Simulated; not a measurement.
# Geometry relaxation of Ta$_{3}$O (part 1 of 2)

- system: Ta$_{3}$O (slab, 4 atoms in the cell)
- method: DFT PBEsol, scalar-relativistic, plane waves, PAW, PAW set soft_1, no spin polarisation

The structure derives from an entry of the Crystallography Open Database. The input holds or restrains some coordinates. Forces given for the steps count only the free coordinates.

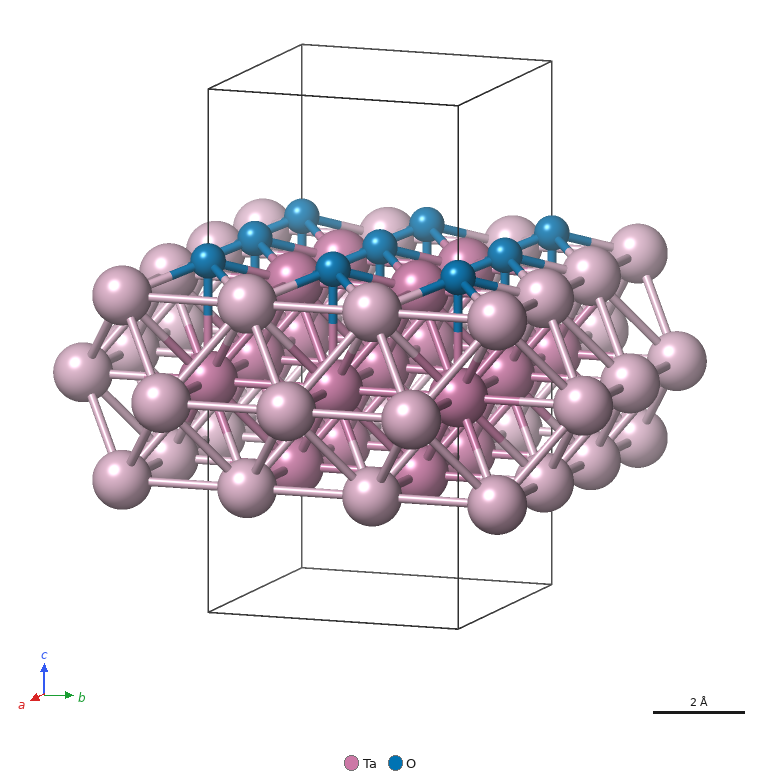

The starting structure (ball-and-stick view of the 2 × 2 repeat of the cell, with the vacuum cut short, seen slightly off an axis; neighbours outside the cell are drawn fainter). An atom can appear more than once, as a periodic image. Near neighbours in the periodic cell (some may lie outside the picture): Ta has 8 Ta at 2.94 to 2.95 Å; Ta has 1 O at 2.69 Å and 12 Ta at 2.94 to 2.95 Å; Ta has 4 O at 2.18 Å and 8 Ta at 2.94 to 2.95 Å; O has 5 Ta at 2.18 to 2.69 Å.

### The input
```yaml
crystal:
  lattice:
    - [2.9524503657, 0.0, 0.0]
    - [0.0, 2.9524503657, 0.0]
    - [0.0, 0.0, 19.6446118425]
  atoms:
    - { symbol: Ta, position: [0.5, 0.5, 0.2036181744] }
    - { symbol: Ta, position: [0.0, 0.0, 0.3091146598] }
    - { symbol: Ta, position: [0.5, 0.5, 0.4145977486] }
    - { symbol: O, position: [1.0, 1.0, 0.4461585657] }
basis:
  ecutwfc: 420
kpoints:
  mp_grid: { grid: [9, 9, 1] }
hamiltonian:
  xc: pbesol
  pseudopotentials: { kind: paw, paw: { folder: soft_1 } }
scf:
  occupations: { method: gaussian, width: 0.1 }
output:
  forces: true
  eigenvalues: true
relax:
  adjacent_minimum: "off"
  f_tol: 0.025
  max_steps: 16
  constraints: [{ sites: [0, 1, 2] }, { sites: [3], fix: xy }]
efield:
  axis: 3
  dipole_correction: true
  ramp_width: 0.04
```

Run on 1 thread of Arm Neoverse V1, 24 GiB of memory available, shared host.

Run as:
```bash
dft run input.yaml --threads 1 --pin off --max-ram 3072MiB --backend cpu --events-out ev --progress --plain --runs-dir out
```

### What the program printed
```
Warning: [file] the record states the generating functional pbe (its physics header spells it `PBE`), which answers neither for hamiltonian.xc's functional nor for the pbesol family's — results may be inconsistent (PPs are generated against a specific XC)
Warning: [file] the record states the generating functional pbe (its physics header spells it `PBE`), which answers neither for hamiltonian.xc's functional nor for the pbesol family's — results may be inconsistent (PPs are generated against a specific XC)
Engine: dft, aarch64-unknown-linux-gnu
Pseudopotentials: kind: paw
Pseudopotential: Ta, paw, valence charge 13, recommended cutoff 420 eV (normal), [file]
Pseudopotential: O, paw, valence charge 6, recommended cutoff 420 eV (normal), [file]
Functional definition: PBEsol
  exchange = pbesol_x
  correlation = pbesol_c
Crystal: 4 atoms, lattice volume = 171.241 Å³
Basis set: ecut = 420 eV, 3285 PW (Γ), exchange–correlation on 40×40×270 points (8 copies of the dense FFT grid, shifted against one another)
Bands: 27, of which v1, the nominal top of the filled ones, is band 23 counted from 1 (22 counted from 0)
Symmetry: 8 space group operations
Space group: P4mm (ITA 99), of the structure as read, at distance tolerance 5.6e-5 Å
k-points: 15 of 81
Non-local potential: Ta, projectors of the file, l = 0: 3, l = 1: 2, l = 2: 2, l = 3: 1
Non-local potential: O, projectors of the file, l = 0: 2, l = 1: 2, l = 2: 1
PAW form: soft (Blöchl's): semilocal exchange-correlation on the pseudo side does not see the compensation charge
PAW frozen core: Ta, regenerated for the run's functional, and the local potential with it (the file was generated under x = pbe(κ = 0.804, μ = 0.2195149727645171), c = pbe(β = 0.06672455060314922))
PAW frozen core: O, regenerated for the run's functional, and the local potential with it (the file was generated under x = pbe(κ = 0.804, μ = 0.2195149727645171), c = pbe(β = 0.06672455060314922))
PAW one-centre angular grid: Ta, 590 points (default); XC on 64 Gauss nodes
PAW one-centre angular grid: O, 110 points (default); XC on 64 Gauss nodes
Initial density: superposition of atomic densities (neutral atoms: chi_scale 0, normalization atom)
Initial wavefunctions: pseudopotential atomic-orbital guess
Functional: x = pbesol(κ = 0.804, μ = 0.12345679012345678), c = pbesol(β = 0.046)
SCF iter   1: F=—  HF=-29984.737279 eV  |F-HF|=—  |Δ(HF+E_count)|=         —  Δρ=5.72e-2  dr2=2.36e1  ethr=3.10e-3  p=0.000 e·Å  D=2.11e-6 V/Å  ΔV_dip=-0.00 eV  dr2_dipole=7.89e-2  V_vac-E_F(+/−)=6.73/6.73 eV  ⟨swp⟩=7.7  Hψ=2126  notcnv=0
efield: sawtooth ramp at fractional position 0.8049 (placed from the atoms, in the widest stretch of the axis that holds none; the zero of the levels goes with the place), width 0.0400; the density the first Hamiltonian is built on has a dipole p = 0.000 e·Å; the dipole correction subtracts the counter field D = 2.11e-6 V/Å, which shifts the + side's vacuum level by -0.00 eV against the − side's; the planar-averaged density in the ramp window peaks in size at 3.0e-6 e/Å³
preconditioner: auto → LDOS  [metal: Δε(μ)=0.025 eV  Ē_g=5.700 eV  σ=0.100 eV  W_gap=0.14  n_scr=24 (ndim 8)  ℏωp=12.4 eV  f_vac=0.561  D(μ)=5.45/eV (n_scr^D=42)  β→1.0]
SCF iter   2: F=—  HF=-29982.733140 eV  |F-HF|=—  |Δ(HF+E_count)|=    2.00e0  Δρ=4.57e-2  dr2=8.81e0  ethr=3.10e-3  p=0.179 e·Å  D=1.89e-1 V/Å  ΔV_dip=-3.71 eV  dr2_dipole=1.43e0  V_vac-E_F(+/−)=0.65/4.36 eV  ⟨swp⟩=5.7  Hψ=1215  notcnv=0  defer=6
SCF iter   3: F=—  HF=-29981.684373 eV  |F-HF|=—  |Δ(HF+E_count)|=    1.05e0  Δρ=1.16e-2  dr2=8.60e-1  ethr=3.10e-3  p=0.041 e·Å  D=4.31e-2 V/Å  ΔV_dip=-0.85 eV  dr2_dipole=1.11e-1  V_vac-E_F(+/−)=3.82/4.66 eV  ⟨swp⟩=4.3  Hψ=1180  notcnv=0  defer=2
SCF iter   4: F=—  HF=-29981.585304 eV  |F-HF|=—  |Δ(HF+E_count)|=   9.91e-2  Δρ=3.90e-3  dr2=5.64e-2  ethr=1.91e-3  p=0.050 e·Å  D=5.29e-2 V/Å  ΔV_dip=-1.04 eV  dr2_dipole=6.80e-3  V_vac-E_F(+/−)=3.77/4.81 eV  ⟨swp⟩=2.6  Hψ=602  notcnv=0  defer=2
SCF iter   5: F=—  HF=-29981.580247 eV  |F-HF|=—  |Δ(HF+E_count)|=   5.06e-3  Δρ=8.80e-4  dr2=2.16e-3  ethr=1.25e-4  p=0.064 e·Å  D=6.81e-2 V/Å  ΔV_dip=-1.34 eV  dr2_dipole=8.36e-4  V_vac-E_F(+/−)=3.35/4.69 eV  ⟨swp⟩=2.4  Hψ=595  notcnv=0  defer=3
SCF iter   6: F=—  HF=-29981.580337 eV  |F-HF|=—  |Δ(HF+E_count)|=   8.99e-5  Δρ=2.82e-4  dr2=4.97e-4  ethr=4.80e-6  p=0.066 e·Å  D=7.02e-2 V/Å  ΔV_dip=-1.38 eV  dr2_dipole=7.95e-6  V_vac-E_F(+/−)=3.30/4.68 eV  ⟨swp⟩=3.1  Hψ=825  notcnv=0  defer=2
SCF iter   7: F=—  HF=-29981.580300 eV  |F-HF|=—  |Δ(HF+E_count)|=   3.74e-5  Δρ=7.71e-5  dr2=2.58e-5  ethr=1.11e-6  p=0.067 e·Å  D=7.09e-2 V/Å  ΔV_dip=-1.39 eV  dr2_dipole=5.26e-7  V_vac-E_F(+/−)=3.27/4.67 eV  ⟨swp⟩=2.3  Hψ=576  notcnv=0  defer=2
SCF iter   8: F=-29981.580299 eV  HF=-29981.580303 eV  |F-HF|=3.55e-6  |Δ(HF+E_count)|=   3.08e-6  Δρ=2.95e-5  dr2=5.72e-6  ethr=3.47e-8  p=0.067 e·Å  D=7.11e-2 V/Å  ΔV_dip=-1.40 eV  dr2_dipole=2.02e-6  V_vac-E_F(+/−)=3.26/4.66 eV  ⟨swp⟩=12.6  Hψ=2429  notcnv=0
SCF 1 converged in 8 iterations: F = -29981.580299 eV  dr2 = 5.72e-6
  greatest PAW one-centre occupation: 0.999 electrons in one spin orbital (limit 2), on the Ta atom at site 1 (counted from 0), in its partial waves of l = 0
relax step   1: F+E_penalty+E_count = -29981.58029913 eV  Δ(F+E_penalty+E_count) = +0.000e0 eV  max|allowed force component| = 1.547e-1 eV/Å  Δτ_max = 0.0000 Å  (8 SCF iters, dr2 threshold 1.56e-5 eV, accepted)
Initial density: handed on by an earlier stage of this run
Initial wavefunctions: those handed on with the density
iter 1 solved again at ethr=1.61e-5 eV; its pass at ethr=3.10e-3 eV (dr2=7.25e-3 eV) is discarded
SCF iter   1: F=—  HF=-29981.583432 eV  |F-HF|=—  |Δ(HF+E_count)|=         —  Δρ=9.93e-4  dr2=7.35e-3  ethr=1.61e-5  p=0.067 e·Å  D=7.11e-2 V/Å  ΔV_dip=-1.40 eV  dr2_dipole=3.11e-3  V_vac-E_F(+/−)=3.26/4.66 eV  ⟨swp⟩=1.8  Hψ=1186  notcnv=0
efield: sawtooth ramp at fractional position 0.8049 (handed on by an earlier solve), width 0.0400; the density the first Hamiltonian is built on has a dipole p = 0.067 e·Å; the dipole correction subtracts the counter field D = 7.11e-2 V/Å, which shifts the + side's vacuum level by -1.40 eV against the − side's; the planar-averaged density in the ramp window peaks in size at 3.0e-6 e/Å³
preconditioner: auto → LDOS  [metal: Δε(μ)=0.009 eV  Ē_g=5.012 eV  σ=0.100 eV  W_gap=0.05  n_scr=24 (ndim 8)  ℏωp=12.4 eV  f_vac=0.569  D(μ)=5.32/eV (n_scr^D=42)  β→1.0]
SCF iter   2: F=—  HF=-29981.582848 eV  |F-HF|=—  |Δ(HF+E_count)|=   5.84e-4  Δρ=6.25e-4  dr2=8.31e-4  ethr=1.61e-5  p=0.065 e·Å  D=6.86e-2 V/Å  ΔV_dip=-1.35 eV  dr2_dipole=1.19e-4  V_vac-E_F(+/−)=3.31/4.65 eV  ⟨swp⟩=2.1  Hψ=545  notcnv=0
SCF iter   3: F=—  HF=-29981.582782 eV  |F-HF|=—  |Δ(HF+E_count)|=   6.59e-5  Δρ=3.15e-4  dr2=2.03e-4  ethr=1.85e-6  p=0.065 e·Å  D=6.88e-2 V/Å  ΔV_dip=-1.35 eV  dr2_dipole=2.61e-5  V_vac-E_F(+/−)=3.30/4.65 eV  ⟨swp⟩=2.5  Hψ=579  notcnv=0
SCF iter   4: F=—  HF=-29981.582740 eV  |F-HF|=—  |Δ(HF+E_count)|=   4.17e-5  Δρ=4.27e-5  dr2=3.86e-6  ethr=4.52e-7  p=0.065 e·Å  D=6.83e-2 V/Å  ΔV_dip=-1.34 eV  dr2_dipole=1.16e-6  V_vac-E_F(+/−)=3.31/4.65 eV  ⟨swp⟩=3.1  Hψ=695  notcnv=0
SCF iter   5: F=-29981.582740 eV  HF=-29981.582740 eV  |F-HF|=3.20e-7  |Δ(HF+E_count)|=   3.52e-7  Δρ=1.22e-5  dr2=5.05e-7  ethr=3.32e-9  p=0.065 e·Å  D=6.82e-2 V/Å  ΔV_dip=-1.34 eV  dr2_dipole=1.73e-7  V_vac-E_F(+/−)=3.31/4.65 eV  ⟨swp⟩=10.3  Hψ=2094  notcnv=0
SCF 2 converged in 5 iterations: F = -29981.582740 eV  dr2 = 5.05e-7
relax step   2: F+E_penalty+E_count = -29981.58273978 eV  Δ(F+E_penalty+E_count) = -2.441e-3 eV  max|allowed force component| = 8.158e-2 eV/Å  Δτ_max = 0.0205 Å  (5 SCF iters, dr2 threshold 1.50e-6 eV, accepted)
SCF iter   1: F=—  HF=-29981.584595 eV  |F-HF|=—  |Δ(HF+E_count)|=         —  Δρ=1.13e-3  dr2=1.30e-2  ethr=2.08e-4  p=0.065 e·Å  D=6.82e-2 V/Å  ΔV_dip=-1.34 eV  dr2_dipole=5.62e-3  V_vac-E_F(+/−)=3.31/4.65 eV  ⟨swp⟩=2.0  Hψ=827  notcnv=0
efield: sawtooth ramp at fractional position 0.8049 (handed on by an earlier solve), width 0.0400; the density the first Hamiltonian is built on has a dipole p = 0.065 e·Å; the dipole correction subtracts the counter field D = 6.82e-2 V/Å, which shifts the + side's vacuum level by -1.34 eV against the − side's; the planar-averaged density in the ramp window peaks in size at 3.2e-6 e/Å³
preconditioner: auto → LDOS  [metal: Δε(μ)=0.054 eV  Ē_g=4.970 eV  σ=0.100 eV  W_gap=0.28  n_scr=24 (ndim 8)  ℏωp=12.4 eV  f_vac=0.568  D(μ)=5.31/eV (n_scr^D=42)  β→1.0]
SCF iter   2: F=—  HF=-29981.583737 eV  |F-HF|=—  |Δ(HF+E_count)|=   8.58e-4  Δρ=7.21e-4  dr2=1.20e-3  ethr=2.89e-5  p=0.062 e·Å  D=6.51e-2 V/Å  ΔV_dip=-1.28 eV  dr2_dipole=2.30e-4  V_vac-E_F(+/−)=3.37/4.65 eV  ⟨swp⟩=2.0  Hψ=599  notcnv=0
SCF iter   3: F=—  HF=-29981.583625 eV  |F-HF|=—  |Δ(HF+E_count)|=   1.12e-4  Δρ=3.78e-4  dr2=2.57e-4  ethr=2.68e-6  p=0.062 e·Å  D=6.52e-2 V/Å  ΔV_dip=-1.28 eV  dr2_dipole=2.69e-5  V_vac-E_F(+/−)=3.36/4.64 eV  ⟨swp⟩=2.6  Hψ=605  notcnv=0
SCF iter   4: F=—  HF=-29981.583569 eV  |F-HF|=—  |Δ(HF+E_count)|=   5.57e-5  Δρ=5.04e-5  dr2=4.60e-6  ethr=5.71e-7  p=0.061 e·Å  D=6.47e-2 V/Å  ΔV_dip=-1.27 eV  dr2_dipole=5.17e-7  V_vac-E_F(+/−)=3.37/4.64 eV  ⟨swp⟩=2.6  Hψ=659  notcnv=0
SCF iter   5: F=—  HF=-29981.583586 eV  |F-HF|=—  |Δ(HF+E_count)|=   1.75e-5  Δρ=1.53e-5  dr2=8.23e-7  ethr=1.02e-8  p=0.061 e·Å  D=6.46e-2 V/Å  ΔV_dip=-1.27 eV  dr2_dipole=9.31e-8  V_vac-E_F(+/−)=3.37/4.64 eV  ⟨swp⟩=2.7  Hψ=774  notcnv=0
SCF iter   6: F=-29981.583586 eV  HF=-29981.583586 eV  |F-HF|=1.61e-8  |Δ(HF+E_count)|=   6.04e-8  Δρ=5.14e-6  dr2=9.36e-8  ethr=2.22e-10  p=0.061 e·Å  D=6.45e-2 V/Å  ΔV_dip=-1.27 eV  dr2_dipole=6.80e-10  V_vac-E_F(+/−)=3.38/4.64 eV  ⟨swp⟩=7.0  Hψ=2351  notcnv=0
SCF 3 converged in 6 iterations: F = -29981.583586 eV  dr2 = 9.36e-8
relax step   3: F+E_penalty+E_count = -29981.58358639 eV  Δ(F+E_penalty+E_count) = -8.466e-4 eV  max|allowed force component| = 8.515e-3 eV/Å  Δτ_max = 0.0231 Å  (6 SCF iters, accepted)
```

Timing: the PBEsol relaxation behind this (4 atoms in its input) needed 23 s of wall time on one thread of Arm Neoverse V1. The machine was shared, so the time is rough. The program was a development build.
